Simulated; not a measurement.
**GeF2: a Ge atom hops into a vacancy**

One Ge atom is taken out of a 2×1×1 supercell of GeF2. How high is the barrier for its neighbour Ge13, 4.08 Å away, to move into the hole? The program relaxes both ends, then the band.

Method: DFT PBE, plane waves, PAW, scalar-relativistic, no spin polarisation.

**1. Starting point**

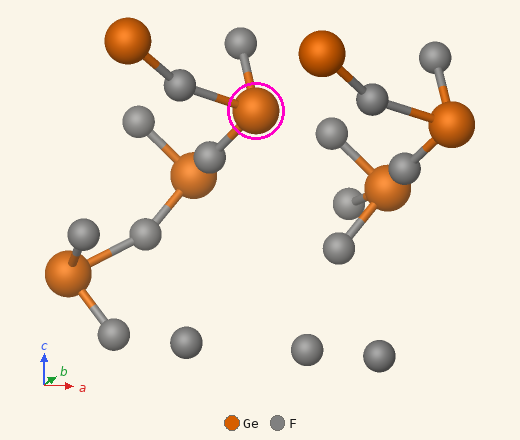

Start, viewed slightly off an axis; germanium orange, fluorine grey. Each atom of the cell is drawn once, at one copy chosen for all pictures, so bonds across the cell's faces may be missing. Ringed: Ge13.

The empty site lies at (5.87, -0.05, -3.03) Å, and Ge13 starts at (5.72, 0.02, 1.05) Å. All atoms were shaken by about 0.02 Å to break the symmetry.

The coordinates stand in the first input below.

**2. Nudged elastic band**

crystal.atoms is the first end and neb.final_atoms the second, which differs in Ge13 alone.

input.yaml reads:

```yaml
crystal:
  lattice:
    - [9.280448, 0.0, 0.0]
    - [0.0, 5.111977, 0.0]
    - [0.0, 0.0, 8.237835]
  atoms:
    - { symbol: Ge, position: [0.12042876, 0.01322858, 0.12625138] }
    - { symbol: Ge, position: [0.13361795, 0.99365234, 0.63191709] }
    - { symbol: Ge, position: [0.36579728, 0.49069483, 0.86441073] }
    - { symbol: Ge, position: [0.37759606, 0.50744723, 0.36905423] }
    - { symbol: F, position: [0.48424151, 0.07392436, 0.97736547] }
    - { symbol: F, position: [0.2649406, 0.92055749, 0.47996842] }
    - { symbol: F, position: [0.2374213, 0.41489341, 0.0157408] }
    - { symbol: F, position: [0.01232505, 0.58730756, 0.51868821] }
    - { symbol: F, position: [0.03400059, 0.24918146, 0.27870488] }
    - { symbol: F, position: [0.21889785, 0.7477489, 0.78028607] }
    - { symbol: F, position: [0.28567087, 0.25032167, 0.7227096] }
    - { symbol: F, position: [0.46852284, 0.74241568, 0.22127719] }
    - { symbol: Ge, position: [0.61634341, 0.00458367, 0.12758112] }
    - { symbol: Ge, position: [0.86767286, 0.48677111, 0.86812183] }
    - { symbol: Ge, position: [0.87842745, 0.51088561, 0.37101917] }
    - { symbol: F, position: [0.98467402, 0.08916358, 0.98204781] }
    - { symbol: F, position: [0.7651075, 0.91550513, 0.47576124] }
    - { symbol: F, position: [0.73613875, 0.41694114, 0.02065297] }
    - { symbol: F, position: [0.51478132, 0.58275245, 0.5188449] }
    - { symbol: F, position: [0.53254698, 0.2465761, 0.28058505] }
    - { symbol: F, position: [0.71891988, 0.74885182, 0.77911024] }
    - { symbol: F, position: [0.78509213, 0.25117917, 0.7212718] }
    - { symbol: F, position: [0.96529072, 0.7438864, 0.21922646] }
kpoints:
  mp_grid: { grid: [2, 3, 2] }
magnetization:
  spin_polarized: false
scf:
  occupations: { method: fermi_dirac, width: 0.05 }
hamiltonian:
  pseudopotentials: { kind: paw }
  xc: pbe
basis:
  ecutwfc: 420
neb:
  images: 3
  relax_end_points: true
  climbing: true
  f_tol: 0.05
  max_iterations: 40
  order_check: false
  final_atoms:
    - { symbol: Ge, position: [0.12042876, 0.01322858, 0.12625138] }
    - { symbol: Ge, position: [0.13361795, 0.99365234, 0.63191709] }
    - { symbol: Ge, position: [0.36579728, 0.49069483, 0.86441073] }
    - { symbol: Ge, position: [0.37759606, 0.50744723, 0.36905423] }
    - { symbol: F, position: [0.48424151, 0.07392436, 0.97736547] }
    - { symbol: F, position: [0.2649406, 0.92055749, 0.47996842] }
    - { symbol: F, position: [0.2374213, 0.41489341, 0.0157408] }
    - { symbol: F, position: [0.01232505, 0.58730756, 0.51868821] }
    - { symbol: F, position: [0.03400059, 0.24918146, 0.27870488] }
    - { symbol: F, position: [0.21889785, 0.7477489, 0.78028607] }
    - { symbol: F, position: [0.28567087, 0.25032167, 0.7227096] }
    - { symbol: F, position: [0.46852284, 0.74241568, 0.22127719] }
    - { symbol: Ge, position: [0.63231599, -0.00922343, -0.36768133] }
    - { symbol: Ge, position: [0.86767286, 0.48677111, 0.86812183] }
    - { symbol: Ge, position: [0.87842745, 0.51088561, 0.37101917] }
    - { symbol: F, position: [0.98467402, 0.08916358, 0.98204781] }
    - { symbol: F, position: [0.7651075, 0.91550513, 0.47576124] }
    - { symbol: F, position: [0.73613875, 0.41694114, 0.02065297] }
    - { symbol: F, position: [0.51478132, 0.58275245, 0.5188449] }
    - { symbol: F, position: [0.53254698, 0.2465761, 0.28058505] }
    - { symbol: F, position: [0.71891988, 0.74885182, 0.77911024] }
    - { symbol: F, position: [0.78509213, 0.25117917, 0.7212718] }
    - { symbol: F, position: [0.96529072, 0.7438864, 0.21922646] }
```

Run with:

```console
$ dft run input.yaml --threads 4 --pin off --max-ram 8192MiB --backend cpu --events-out ev --progress --plain --runs-dir out
```

The program printed:

```text
Warning: neb: disabling space-group detection — the band's intermediate images generally break the endpoint symmetry, so no spatial operation reduces the k-mesh or symmetrises the density, except that a semilocal band can use its path's symmetry ahead of convergence; time reversal is kept, so that k and −k are solved as one point where they differ and the mesh holds both, and exact exchange and, on two spinor components, a DFT+U term hold to it where the run has them: on two components no moment then forms, and a state that bears one, which a typed moment (crystal.atoms[].spin; refused beside efield: under a hybrid functional) reaches, can lie lower, under hf by electronvolts; crystal.symmetry.detect: false (a key that needs symmetry detection or time reversal refuses this as the deck is read) with time_reversal: false beside it drops time reversal too
Warning: RAYON_NUM_THREADS=4 ignored (pool sized by the plan → 4); use --threads N
Engine: dft, x86_64-unknown-linux-gnu
Pseudopotentials: kind: paw
Pseudopotential: Ge, paw, valence charge 14, recommended cutoff 420 eV (normal), Ge.paw
Pseudopotential: F, paw, valence charge 7, recommended cutoff 420 eV (normal), F.paw
Functional definition: PBE
  parameter kappa = 0.804
  parameter beta = 0.06672455060314922
  exchange = pbe_x(kappa = kappa, mu = beta*pi^2/3)
  correlation = pbe_c(beta = beta)
parallel-image band execution: 3 concurrent image workers
NEB image 0
Crystal: 23 atoms, lattice volume = 390.815 Å³
Basis set: ecut = 420 eV, 7653 PW (Γ), exchange–correlation on 128×72×120 points (8 copies of the dense FFT grid, shifted against one another)
Bands: 128, of which v1, the nominal top of the filled ones, is band 105 counted from 1 (104 counted from 0)
Symmetry: 1 space group operations
k-points: 8 of 12 (time reversal used)
Non-local potential: Ge, projectors of the file, l = 0: 2, l = 1: 2, l = 2: 3, l = 3: 1
Non-local potential: F, projectors of the file, l = 0: 2, l = 1: 2, l = 2: 1
PAW form: soft (Blöchl's): semilocal exchange-correlation on the pseudo side does not see the compensation charge
PAW one-centre angular grid: Ge, 590 points (default); XC on 64 Gauss nodes
PAW one-centre angular grid: F, 110 points (default); XC on 64 Gauss nodes
Initial density: superposition of atomic densities (neutral atoms: chi_scale 0, normalization atom), corrected by the library's trained network
Initial wavefunctions: pseudopotential atomic-orbital guess
Functional: x = pbe(κ = 0.804, μ = 0.2195149727645171), c = pbe(β = 0.06672455060314922)
SCF iter   1: F=—  HF=-42998.104607 eV  |F-HF|=—  |Δ(HF+E_count)|=         —  Δρ=1.63e-2  dr2=2.17e0  ethr=1.77e-3  ⟨swp⟩=5.0  Hψ=3506  notcnv=0  defer=123
preconditioner: auto → LDOS  [metal: Δε(μ)=0.016 eV  Ē_g=19.484 eV  σ=0.050 eV  W_gap=0.08  n_scr=92 (ndim 8)  ℏωp=27.2 eV  f_vac=0.202  D(μ)=15.91/eV (n_scr^D=138)  β→1.0]
SCF iter   2: F=—  HF=-42997.801164 eV  |F-HF|=—  |Δ(HF+E_count)|=   3.03e-1  Δρ=1.21e-2  dr2=8.84e-1  ethr=1.03e-3  ⟨swp⟩=2.0  Hψ=1234  notcnv=0  defer=126
SCF iter   3: F=—  HF=-42997.777702 eV  |F-HF|=—  |Δ(HF+E_count)|=   2.35e-2  Δρ=1.00e-2  dr2=6.96e-1  ethr=4.21e-4  ⟨swp⟩=2.5  Hψ=1010  notcnv=0  defer=126
SCF iter   4: F=—  HF=-42997.735130 eV  |F-HF|=—  |Δ(HF+E_count)|=   4.26e-2  Δρ=5.77e-3  dr2=1.78e-1  ethr=3.31e-4  ⟨swp⟩=2.0  Hψ=1228  notcnv=0  defer=126
SCF iter   5: F=—  HF=-42997.732161 eV  |F-HF|=—  |Δ(HF+E_count)|=   2.97e-3  Δρ=4.97e-3  dr2=1.81e-1  ethr=8.47e-5  ⟨swp⟩=2.0  Hψ=969  notcnv=0  defer=126
SCF iter   6: F=—  HF=-42997.721196 eV  |F-HF|=—  |Δ(HF+E_count)|=   1.10e-2  Δρ=3.30e-3  dr2=3.59e-2  ethr=8.47e-5  ⟨swp⟩=1.4  Hψ=902  notcnv=0  defer=126
SCF iter   7: F=—  HF=-42997.718779 eV  |F-HF|=—  |Δ(HF+E_count)|=   2.42e-3  Δρ=2.30e-3  dr2=3.43e-2  ethr=1.71e-5  ⟨swp⟩=1.5  Hψ=978  notcnv=0  defer=126
SCF iter   8: F=—  HF=-42997.717491 eV  |F-HF|=—  |Δ(HF+E_count)|=   1.29e-3  Δρ=1.59e-3  dr2=1.62e-2  ethr=1.64e-5  ⟨swp⟩=1.1  Hψ=1113  notcnv=0  defer=125
[... 254 lines left out ...]
NEB iter  20: max|band force component| = 1.155e0 eV/Å  barrier→ = 2.4183 eV  barrier← = 2.4183 eV  CI = image 2  Δτ_max = 0.1934 Å  (27 SCF iters)
NEB iter  25: max|band force component| = 9.509e-1 eV/Å  barrier→ = 1.8033 eV  barrier← = 1.8033 eV  CI = image 2  Δτ_max = 0.1983 Å  (27 SCF iters)
NEB iter  30: max|band force component| = 7.261e-1 eV/Å  barrier→ = 1.0061 eV  barrier← = 1.0061 eV  CI = image 2  Δτ_max = 0.2000 Å  (28 SCF iters)
NEB iter  35: max|band force component| = 3.277e0 eV/Å  barrier→ = 0.5666 eV  barrier← = 0.5666 eV  CI = image 1  Δτ_max = 0.2000 Å  (27 SCF iters)
NEB iter  40: max|band force component| = 1.918e0 eV/Å  barrier→ = 2.0015 eV  barrier← = 2.0015 eV  CI = image 1  Δτ_max = 0.2000 Å  (29 SCF iters)
Step failed. What follows is not a result of the run: it is the report of the last solve that finished, which converged after 9 SCF iterations.
Free energy (F): -43002.223505 eV
Harris-Foulkes:  -43002.223505 eV  (|F-HF|=4.41e-8)
Internal energy: -43002.223505 eV  (E = F + TS)
E sigma→0 (E₀):  -43002.223505 eV
Fermi energy:    3.663727 eV
--- Per-component energies (eV) ---
  E_band       = -2346.850240
  E_kinetic    = 4055.269556
  E_local      = -30569.984276  (includes V_loc(G=0)·N_el)
  E_nonlocal   = 4082.536028
  E_hartree    = 12674.069925
  E_xc         = -1793.470595
  E_vxc        = -2070.360853  (∫ρ·V_xc dr)
  E_paw        = -17318.557484  (= ΣΔE_a)
  E_vpaw       = -3192.488326  (= ΣTr[D̂ρ^β])
  E_aug_tail   = 0.034717  (compensation charges beyond the density's cutoff)
  E_ewald      = -14132.121377
  E_smearing   = -0.000000  (= −TS)
  E_closure    = -0.000000  (closes the sum)
  Σ components = -43002.223505   (vs F -43002.223505, Δ=0.00e0)
--- Forces (eV/Å), atoms counted from 1 ---
  atom   1  Ge    -0.13313112     0.11503941    -0.16750476
  atom   2  Ge    -0.01507312     0.08320259     0.13614142
  atom   3  Ge    -0.02448101     0.00508451     0.08588091
  atom   4  Ge     0.18922676     0.16221740    -0.18837638
  atom   5  F     -0.05145654    -0.01489083    -0.01356630
  atom   6  F      0.03978357    -0.03263010     0.10013482
  atom   7  F     -0.04286053    -0.08192724    -0.22023022
  atom   8  F      0.03850855    -0.09257103    -0.02193374
  atom   9  F     -0.01099733    -0.10387632    -0.02133759
  atom  10  F      0.02867632     0.03950205    -0.16050170
  atom  11  F      0.03304967    -0.00524673    -0.10667101
  atom  12  F     -0.23293268    -0.17413802     0.06038859
  atom  13  Ge    -0.20597686     0.03409203     0.52099626
  atom  14  Ge     0.00070245     0.07957267    -0.16618263
  atom  15  Ge     0.13100125     0.15881742    -0.11729803
  atom  16  F      0.16126495    -0.21038573     0.18413531
  atom  17  F      0.07186448     0.12588439    -0.09991236
  atom  18  F     -0.11713817     0.06093145    -0.11922329
  atom  19  F     -0.01866098    -0.07328788     0.20516917
  atom  20  F      0.08698942    -0.13761860     0.15973454
  atom  21  F      0.07223849     0.06072530    -0.09653308
  atom  22  F     -0.03077929     0.06818561     0.02430915
  atom  23  F      0.03023138    -0.06665250     0.02234840
  max |Σ_I F_I| component: 4.97e-5 eV/Å
--- Band table (eV; the first three rows and the last of 8) ---
[... 4 lines left out ...]
End of that report.
this run last wrote the band of iteration 40 to <dir>
Error: NEB band did not converge after 40 iterations: max|band force component| = 1.92e0 eV/Å (threshold 5.0e-2); raise `neb.max_iterations` in a new run, which can start from the last band evaluated (`neb.initial_path`, with `crystal.atoms` and `neb.final_atoms` set to its first and last images), add images, or start from endpoints closer to local minima. Where this run's directory can be resumed (`checkpoint.write`), a resume goes on for up to `neb.max_iterations` more; to start a new run from the last band, take its images' positions from the `neb_iteration` event of iteration 40 (`data.images[].positions_ang`), in the event stream of the run that computed that iteration (not this run's, if it was resumed behind it). With `checkpoint.write`, `steps/00-neb/state/checkpoint.json` in the run directory holds the last saved band, under `neb.evaluated.images[].positions_ang` (a band under a hybrid functional on support functions is neither saved nor resumed: `neb.initial_path` says where its path is): check the last entry of `neb.iterations` there, which is earlier than 40 if that iteration was not saved or its write failed. If the band's step has no `state` directory and holds `state.next`, a write was cut short, and the file is under `state.next` instead (behind a loss of power it can be under `state.prev`)
this run wrote the band of iteration 40 to <dir> as well, whether or not its events were kept: a new run's `neb.initial_path` can list its `images[].positions_ang`
a run's events are kept only if it was started with --events-out <file>, and are in that file
```

Run time: 44 min. Hardware: 4 threads of AMD EPYC 7R43 (Zen 3), shared host; peak memory 2.2 GiB.

**3. Images and barrier**

The run ended unconverged after 40 band iterations. The table shows its last band, which is no minimum-energy path. Images 0 and 4 are the ends. Energies count from image 0; the path length is the program's own measure over all atoms.

```tsv
image	path (Å)	energy (eV)	Ge13–F17 (Å)	F5–Ge13 (Å)	F12–Ge13 (Å)	Ge13–F22 (Å)	Ge13 x y z (Å)	band force (eV/Å)
0	0.000	0.0000	3.86	1.84	2.07	3.96	5.76 -0.20 0.87	-
1*	3.329	2.0015	3.37	1.81	2.22	3.68	5.81 -0.08 0.91	1.918
2	7.539	1.2393	3.36	1.87	3.83	2.74	6.16 0.21 -0.17	0.410
3	11.821	0.8273	2.46	1.99	4.41	1.92	5.81 -0.09 -2.46	0.315
4	16.144	0.0000	1.84	3.85	3.96	2.07	5.84 0.19 -3.24	-
```

The star marks the climbing image.

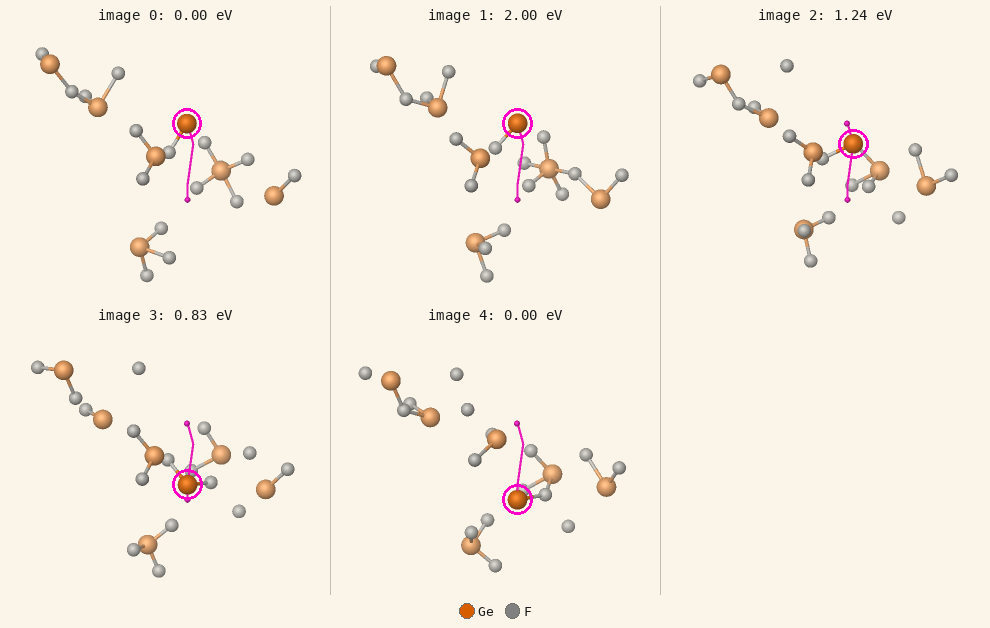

Snapshots along the band, viewed from a free direction. Ringed: Ge13. The magenta line is the track of the ringed atom over the whole band, with dots at its ends. Each atom of the cell is drawn once, at one copy chosen for all pictures, so bonds across the cell's faces may be missing; the others are paled. Sticks join atoms closer than a bonding distance in each image.

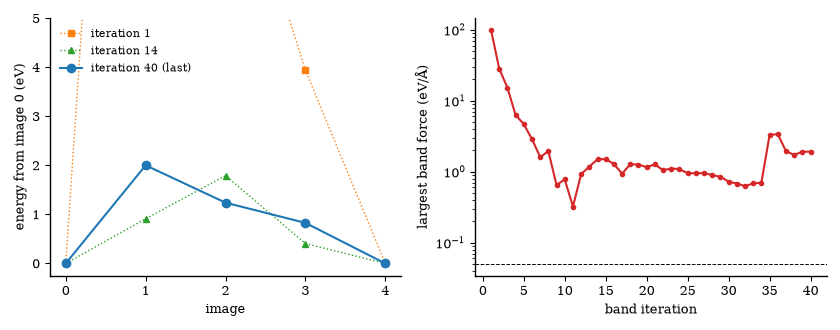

Left: energy of each image for early iterations and the last one (lines only join the points; early values far above the last band run off the scale). Right: the largest band force by iteration, with the threshold dashed.

The top of the band by iteration:

```tsv
iteration	highest image above image 0 (eV)	largest band force (eV/Å)
1	24.2303	99.976
4	2.7485	6.304
7	1.4625	1.611
10	1.1549	0.780
13	1.5569	1.181
16	2.0212	1.283
19	2.3422	1.262
22	2.1611	1.050
25	1.8033	0.951
28	1.2917	0.897
31	0.8310	0.680
34	0.6286	0.698
37	1.2734	1.945
40	2.0015	1.918
```

Positions of all images (Å):

```xyz
23
Lattice="9.280 0.000 0.000 0.000 5.112 0.000 0.000 0.000 8.238" Properties=species:S:1:pos:R:3 pbc="T T T" image=0 dE=0.0000
Ge    0.903   -0.175    1.669
Ge    1.256    5.058    5.270
Ge    3.718    2.288    6.883
Ge    3.526    2.437    2.697
F     4.841    0.245    7.581
F     1.951    4.454    3.485
F     2.574    1.760   -0.049
F    -0.416    2.669    5.328
F     0.408    1.356    2.494
F     2.201    3.709    6.197
F     2.859    1.107    5.459
F     4.097    3.775    1.354
Ge    5.760   -0.200    0.874
Ge    7.969    2.383    6.955
Ge    7.310    2.995    3.684
F     9.284    1.355    7.450
F     7.095    4.583    4.477
F     7.009    1.974    0.183
F     4.790    3.101    3.852
F     4.984    1.216    1.960
F     8.161    4.053    7.407
F     6.587    2.008    5.929
F     8.639    4.020    2.366
23
Lattice="9.280 0.000 0.000 0.000 5.112 0.000 0.000 0.000 8.238" Properties=species:S:1:pos:R:3 pbc="T T T" image=1 dE=2.0015
Ge    1.386   -0.515    1.610
Ge    1.113    5.346    5.127
Ge    3.461    2.634    6.821
Ge    3.857    2.547    2.961
F     4.669    0.440    7.850
F     1.900    3.911    3.484
F     2.057    1.981   -0.482
F    -0.551    3.530    5.864
F     1.005    1.089    2.370
F     2.131    4.264    6.299
F     2.841    1.660    5.166
F     4.566    3.225    1.254
Ge    5.813   -0.080    0.908
Ge    7.845    2.335    7.058
Ge    7.700    3.265    3.647
F     9.080    0.958    6.600
F     7.391    5.006    3.885
F     7.433    1.448    0.415
F     5.495    3.051    3.756
F     4.165    0.800    2.394
F     6.677    3.718    7.553
F     6.652    1.637    6.007
F     8.854    3.904    1.938
23
Lattice="9.280 0.000 0.000 0.000 5.112 0.000 0.000 0.000 8.238" Properties=species:S:1:pos:R:3 pbc="T T T" image=2 dE=1.2393
Ge    1.494   -0.155    1.099
Ge    0.890    5.442    5.862
Ge    3.614    2.631    7.160
Ge    3.711    2.131    3.618
F     4.541    0.749    7.313
F     2.238    3.025    3.683
F     2.203    1.693   -0.368
F    -0.108    4.251    4.695
F     0.907    1.324    1.894
F     2.067    4.033    6.264
F     3.221    1.625    5.483
F     4.154    2.657    1.986
Ge    6.159    0.207   -0.169
Ge    7.952    2.859    7.034
Ge    7.962    3.438    3.204
F     9.512   -0.070    7.760
F     7.008    4.952    3.061
F     6.567    2.258    0.103
F     5.155    2.704    4.383
F     3.511    0.437    3.300
F     6.618    4.273    6.427
F     7.182    1.631    5.969
F     9.019    4.039    1.704
23
Lattice="9.280 0.000 0.000 0.000 5.112 0.000 0.000 0.000 8.238" Properties=species:S:1:pos:R:3 pbc="T T T" image=3 dE=0.8273
Ge    1.199    0.056    1.048
Ge    0.834    5.274    5.644
Ge    3.668    2.486    6.941
Ge    4.010    2.827    2.902
F     4.854    0.841    7.262
F     3.009    3.970    3.704
F     2.442    1.810   -0.066
F    -0.165    3.688    4.947
F     0.461    1.538    1.787
F     1.877    4.100    6.594
F     2.883    1.546    5.514
F     4.734    3.680    1.601
Ge    5.808   -0.087   -2.461
Ge    7.987    2.469    7.840
Ge    8.044    2.878    3.347
F     9.267    0.367    7.653
F     6.803    4.215    3.683
F     6.973    1.848    0.953
F     5.235    2.117    3.874
F     3.070    1.497    2.401
F     6.525    3.762    7.139
F     7.246    1.141    6.116
F     8.853    4.095    2.024
23
Lattice="9.280 0.000 0.000 0.000 5.112 0.000 0.000 0.000 8.238" Properties=species:S:1:pos:R:3 pbc="T T T" image=4 dE=0.0000
Ge    1.066    0.046    1.154
Ge    1.418    5.278    5.789
Ge    4.292    2.108    7.803
Ge    3.633    2.722    2.837
F     4.508    0.519    8.596
F     2.317    3.750    3.328
F     2.739    2.433    1.208
F    -0.253    3.345    4.073
F     0.124    1.397    2.082
F     1.913    3.748    6.616
F     2.961    1.085    6.489
F     5.015    3.097    1.811
Ge    5.843    0.191   -3.242
Ge    8.077    2.666    6.818
Ge    7.883    2.817    2.767
F     9.650    0.649    7.605
F     6.759    4.859    3.464
F     6.813    2.003   -0.264
F     4.589    3.133    4.304
F     3.441    1.052    3.289
F     6.616    3.882    6.075
F     7.509    1.324    5.478
F     8.742    3.999    1.344
```

**4. What came out**

| quantity | value |
| --- | --- |
| relaxation of the ends | 5.335 eV lower, moves up to 1.80 Å; 5.594 eV lower, moves up to 1.80 Å |
| band | not converged after 40 iterations |
| highest image of the last band | 2.00 eV above image 0 (no barrier of the system) |

What this shows: The band did not converge, so no barrier can be quoted. Its largest force still stood at 1.92 eV/Å, against a threshold of 0.05. The cell of 23 atoms is small, so the barrier is not converged with size. The vacancy is neutral in this ionic crystal; charged ones weren't run.
